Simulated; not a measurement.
# Free energy of KF against volume

Carobbiite (KF, space group Fm3̄m, No. 225). Phonons at six volumes (PBE) give the vibrational free energy that is added to the static energy. Triangles mark the minima; the curves are shifted so that they don't overlap.

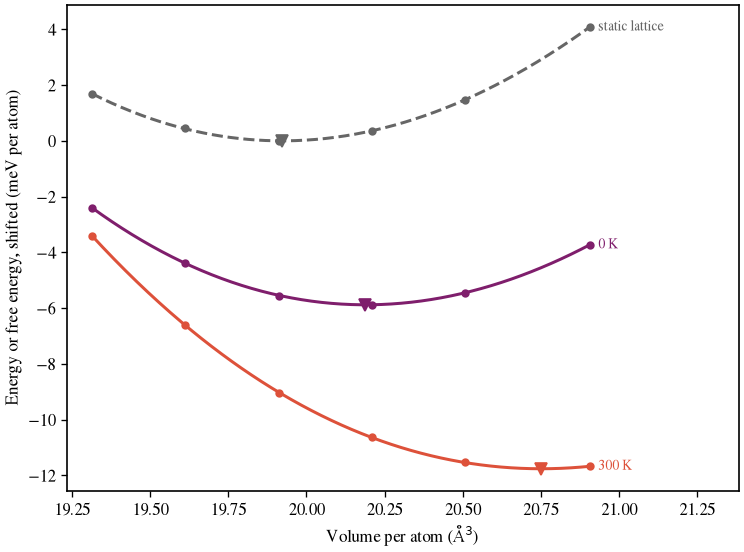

Zero-point vibrations alone move the best volume from 19.92 to 20.19 Å³ per atom, by 1.34 %. At 300 K the minimum lies at 20.75 Å³, 2.8 % above that at 0 K. Where phonons soften on expansion, a larger volume gains entropy, and with temperature that outweighs the elastic cost.

Unless a measurement is named, the values are calculated.

Cost of the run (DFPT phonons, PBE, KF, 2 atoms, k-mesh 8×8×8, cutoff 420 eV, q-mesh 4×4×4): 87 s of wall time on 2 threads of Arm Neoverse V2, shared host.
